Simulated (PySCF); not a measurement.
## Run report: InP, converge calculation

The run: converge calculation of InP (F-43m, 2 atoms in the cell). Method and program: Kohn-Sham DFT of a periodic cell in Gaussian orbitals, BLYP, DZVP-MOLOPT-SR/GTH-PBE, no spin polarisation (PySCF 2.14.0).

The structure derives from an entry of the Crystallography Open Database. It belongs to a series of runs on one base structure; here: k mesh = 3x3x3.

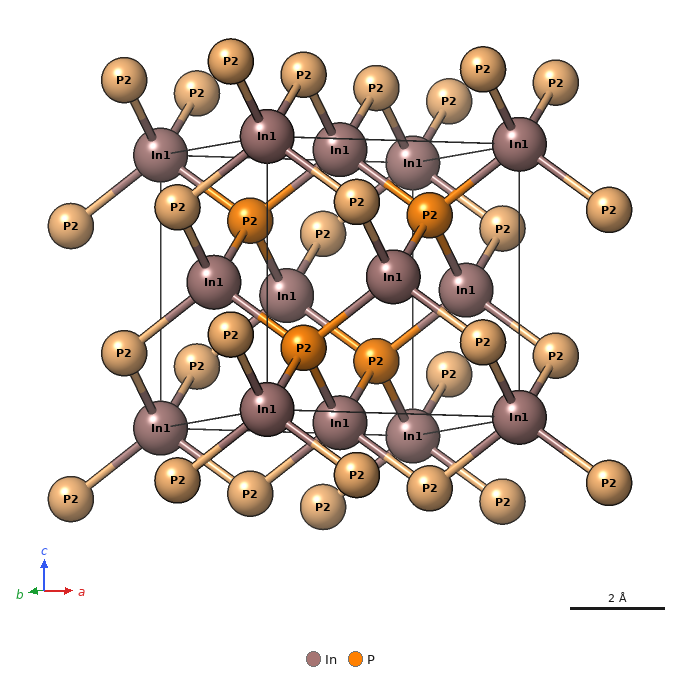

**Figure 1.** The input geometry (ball-and-stick view of the cell 4 times as large as that of the calculation, set on its symmetry axes, seen at an oblique angle; neighbours outside the cell are drawn fainter; atoms are numbered from 1 in the order of the input).

**The input**
```python
import json
import numpy as np
from pyscf.pbc import gto, scf, dft, df

cell = gto.Cell()
cell.basis = {'In': 'DZVP-MOLOPT-SR-GTH-q13', 'P': 'DZVP-MOLOPT-SR-GTH-q5'}
cell.pseudo = {'In': 'GTH-PBE-q13', 'P': 'GTH-PBE-q5'}
cell.fromfile('InP.xyz')
cell.ke_cutoff = 93  # hartree
cell.exp_to_discard = 0.02
cell.precision = 1e-08
cell.space_group_symmetry = True
cell.symmorphic = False
cell.max_memory = 2940  # MB
cell.verbose = 4
cell.build()

res = {}
kpts = cell.make_kpts([3, 3, 3], space_group_symmetry=True, time_reversal_symmetry=True)
cell.space_group_symmetry = False  # the mesh holds the operations; no search on the supercells of the integral code
mf = dft.KRKS(cell, kpts, xc='blyp')
mf = mf.multigrid_numint()
mf = mf.smearing(sigma=0.00183747, method='fermi')  # hartree
mf.conv_tol = 1e-07
mf.max_cycle = 60

mf.kernel()
res.update(converged=bool(mf.converged), e_tot=mf.e_tot, nelec=cell.nelectron, nao=cell.nao, mesh=list(map(int, cell.mesh)), a=cell.lattice_vectors().tolist(), coords=cell.atom_coords().tolist(),
           mo_energy=[np.real(x).tolist() for x in mf.mo_energy], mo_occ=[np.real(x).tolist() for x in mf.mo_occ])
res.update(e_free=mf.e_free, e_zero=mf.e_zero)
res.update(kpts=kpts.kpts_scaled_ibz.tolist(), weights=kpts.weights_ibz.tolist())
res['parts'] = {k: float(np.real(v)) for k, v in mf.scf_summary.items() if np.isscalar(v)}
json.dump(res, open('results.json', 'w'))
if not mf.converged:
    raise SystemExit('SCF not converged')

print('levels (eV)')
for i, kp in enumerate(res['kpts'][:40]):
    print('k %7.4f %7.4f %7.4f  ' % tuple(kp), ' '.join('%.3f' % (x * 27.211386) for x in res['mo_energy'][i][:14]))

mf = mf.to_khf()  # unfold to the whole mesh
kpts = mf.kpts
# Mulliken populations
dm, s = np.asarray(mf.make_rdm1()), np.asarray(mf.get_ovlp())
sites = cell.aoslice_by_atom()[:, 2:]
tot = np.einsum('kij,kji->i', dm, s).real / len(kpts)
res['mulliken'] = [cell.atom_charge(i) - tot[a0:a1].sum() for i, (a0, a1) in enumerate(sites)]
print('Mulliken charges', np.round(res['mulliken'], 5))
res['meta_lowdin'] = mf.mulliken_meta()[1].tolist()
res['done'] = True
json.dump(res, open('results.json', 'w'))
```

**File InP.xyz**
```
2
Lattice="0.0000000000 2.9305000000 2.9305000000 2.9305000000 0.0000000000 2.9305000000 2.9305000000 2.9305000000 0.0000000000" Properties=species:S:1:pos:R:3 pbc="T T T"
In     0.0000000000      0.0000000000      0.0000000000
P      4.3957500000      4.3957500000      4.3957500000
```

Hardware: 2 threads of Intel Xeon @ 2.50GHz (Skylake/Cascade Lake), 189 GiB of memory available, shared host.

Launch command:
```bash
OMP_NUM_THREADS=2 python -u run.py > log
```

**The program's output**
```
Discarded 0 diffused primitive functions, 0 contracted functions
time reversal: True
k-points in IBZ                         weights
  0:  0.000000,  0.000000,  0.000000    1/27
  1:  0.666667,  0.666667,  0.000000    6/27
  2:  0.666667,  0.666667,  0.333333    12/27
  3:  0.666667,  0.666667,  0.666667    8/27

******** <class 'pyscf.pbc.scf.smearing.SmearingKsymAdaptedKRKS'> ********
method = SmearingKsymAdaptedKRKS
initial guess = minao
damping factor = 0
level_shift factor = 0
DIIS = <class 'pyscf.scf.diis.CDIIS'>
diis_start_cycle = 1
diis_space = 8
diis_damp = 0
SCF conv_tol = 1e-07
SCF conv_tol_grad = None
SCF max_cycles = 60
direct_scf = True
direct_scf_tol = 1e-13

******** PBC SCF flags ********
N kpts (BZ) = 27
N kpts (IBZ) = 4
Exchange divergence treatment (exxdiv) = ewald
    madelung (= occupied orbital energy shift) = 0.1379858115698357
    Total energy shift due to Ewald probe charge = -1/2 * Nelec*madelung = -1.24187230413
DF object = <pyscf.pbc.df.fft.FFTDF object>
XC functionals = blyp
small_rho_cutoff = 0
Uniform grid, mesh = [35 35 35]
Set gradient conv threshold to 0.000316228
nelec by numeric integration = 17.999998615519925
init E= -62.824730788327
    sigma = 0.00183747  Optimized mu = 0.286927775021  entropy = 0.00100279734977
nelec by numeric integration = 17.999999999996582
    Total E(T) = -62.8098904352544  Free energy = -62.8098922778644  E0 = -62.8098913565594
cycle= 1 E= -62.8098904352544  delta_E= 0.0148  |g|= 0.238  |ddm|= 5.03
    sigma = 0.00183747  Optimized mu = 0.301233719893  entropy = 0.0351002295018
nelec by numeric integration = 17.99999999999853
    Total E(T) = -62.8064742062441  Free energy = -62.8065387018628  E0 = -62.8065064540535
cycle= 2 E= -62.8064742062441  delta_E= 0.00342  |g|= 0.31  |ddm|= 1.35
    sigma = 0.00183747  Optimized mu = 0.291488711714  entropy = 0.00384247594094
nelec by numeric integration = 17.999999999997694
    Total E(T) = -62.8167191750296  Free energy = -62.8167262354638  E0 = -62.8167227052467
cycle= 3 E= -62.8167191750296  delta_E= -0.0102  |g|= 0.014  |ddm|= 0.805
    sigma = 0.00183747  Optimized mu = 0.292631344595  entropy = 0.00439921149201
nelec by numeric integration = 17.99999999999763
    Total E(T) = -62.8167451673801  Free energy = -62.8167532507993  E0 = -62.8167492090897
cycle= 4 E= -62.8167451673801  delta_E= -2.6e-05  |g|= 0.00122  |ddm|= 0.0414
    sigma = 0.00183747  Optimized mu = 0.292538817541  entropy = 0.00435647357406
nelec by numeric integration = 17.999999999997637
    Total E(T) = -62.8167455399617  Free energy = -62.8167535448512  E0 = -62.8167495424065
cycle= 5 E= -62.8167455399617  delta_E= -3.73e-07  |g|= 1.54e-05  |ddm|= 0.00463
    sigma = 0.00183747  Optimized mu = 0.292535638093  entropy = 0.00435638613221
nelec by numeric integration = 17.999999999997645
    Total E(T) = -62.816745540198  Free energy = -62.8167535449268  E0 = -62.8167495425624
cycle= 6 E= -62.816745540198  delta_E= -2.36e-10  |g|= 3.43e-06  |ddm|= 8.71e-05
    sigma = 0.00183747  Optimized mu = 0.292535792957  entropy = 0.00435615170897
nelec by numeric integration = 17.99999999999764
    Total E(T) = -62.8167455406373  Free energy = -62.8167535449353  E0 = -62.8167495427863
Extra cycle  E= -62.8167455406373  delta_E= -4.39e-10  |g|= 3.96e-06  |ddm|= 2.08e-05
converged SCF energy = -62.8167455406373
levels (eV)
k  0.0000  0.0000  0.0000   -6.926 -6.926 -6.925 -6.776 -6.776 -3.901 7.632 7.632 7.632 8.234 11.754 11.754 11.754 18.140
k  0.6667  0.6667  0.0000   -7.053 -6.852 -6.851 -6.810 -6.749 -2.437 3.111 5.724 5.724 9.753 10.565 15.402 15.402 15.839
k  0.6667  0.6667  0.3333   -7.048 -6.866 -6.850 -6.789 -6.763 -1.717 2.086 4.256 5.952 10.310 12.823 14.670 14.952 16.169
k  0.6667  0.6667  0.6667   -7.001 -6.895 -6.895 -6.769 -6.769 -2.812 3.024 6.845 6.845 9.243 12.616 12.617 14.054 17.736
Mulliken charges [ 0.30498 -0.30498]
 ** Mulliken pop on meta-lowdin orthogonal AOs **
 ** Mulliken pop  **
pop of  0 In 5s           1.05912
pop of  0 In 6s           0.00164
pop of  0 In 5px          0.58720
pop of  0 In 5py          0.58720
pop of  0 In 5pz          0.58720
pop of  0 In 6px          0.00038
pop of  0 In 6py          0.00038
pop of  0 In 6pz          0.00038
pop of  0 In 4dxy         1.99891
pop of  0 In 4dyz         1.99891
pop of  0 In 4dz^2        1.99950
pop of  0 In 4dxz         1.99891
pop of  0 In 4dx2-y2      1.99950
pop of  0 In 5dxy         0.00250
pop of  0 In 5dyz         0.00250
pop of  0 In 5dz^2        0.00091
pop of  0 In 5dxz         0.00250
pop of  0 In 5dx2-y2      0.00091
pop of  0 In 4f-3         0.00035
pop of  0 In 4f-2         0.00083
pop of  0 In 4f-1         0.00044
pop of  0 In 4f+0         0.00021
pop of  0 In 4f+1         0.00044
pop of  0 In 4f+2         0.00059
pop of  0 In 4f+3         0.00035
pop of  1 P 3s            1.41055
pop of  1 P 4s            0.00040
pop of  1 P 3px           1.24844
pop of  1 P 3py           1.24844
pop of  1 P 3pz           1.24844
pop of  1 P 4px           0.00099
pop of  1 P 4py           0.00099
pop of  1 P 4pz           0.00099
pop of  1 P 3dxy          0.00245
pop of  1 P 3dyz          0.00245
pop of  1 P 3dz^2         0.00081
pop of  1 P 3dxz          0.00245
pop of  1 P 3dx2-y2       0.00081
 ** Mulliken atomic charges  **
charge of    0In =      0.16824
charge of    1P =     -0.16824
```

**Key numbers**

| quantity | value |
| --- | --- |
| outcome | converged |
| space group (tolerance 0.01 Å) | F-43m (216) |
| electrons treated | 18 |
| free energy | −1709.3309 eV |
| total energy | −1709.3307 eV |
| Fermi energy | 7.960 eV |
| gap on the k-point mesh | 0.60 eV |
| wall time | 4.2 min (CPU time 8.2 min) |
| peak memory | 0.63 GiB |
